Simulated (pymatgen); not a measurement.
# Diffraction lines of Er

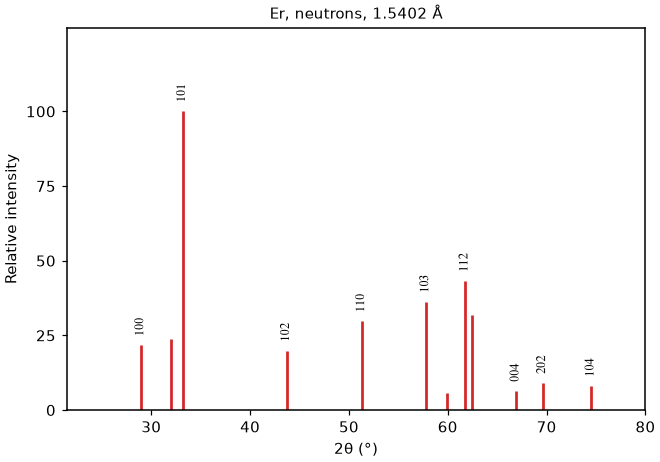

Er (space group P6₃/mmc, No. 194); a = 3.559 Å and c = 5.587 Å. What is shown is a simulation from the crystal structure: neutrons of 1.5402 Å, from 5° to 80°, kinematic theory, a B factor of 0.4 Å². Lines under 1 % of the strongest are left out.

(101) dominates at 2θ = 33.16° (d = 2.699 Å). The next strongest, (112) at 61.74°, reaches 43 % of it. The lines (002) and (004) are orders of reflection by the same planes, stacked along the long c axis. The first line, (100) at 28.94°, comes from the widest-spaced planes that reflect noticeably, 3.082 Å apart.

The nine strongest lines:

| 2θ (°) | d (Å) | hkl | planes | relative intensity |
| --- | --- | --- | --- | --- |
| 28.94 | 3.082 | 100 | 6 | 22 |
| 32.00 | 2.794 | 002 | 2 | 24 |
| 33.16 | 2.699 | 101 | 12 | 100 |
| 43.68 | 2.070 | 102 | 12 | 20 |
| 51.29 | 1.779 | 110 | 6 | 30 |
| 57.78 | 1.594 | 103 | 12 | 36 |
| 61.74 | 1.501 | 112 | 12 | 43 |
| 62.45 | 1.486 | 201 | 12 | 32 |
| 69.60 | 1.349 | 202 | 12 | 9 |

The run (pymatgen, neutron powder pattern, Er) took 2.4 s on 1 thread of Arm Neoverse N1, shared host.
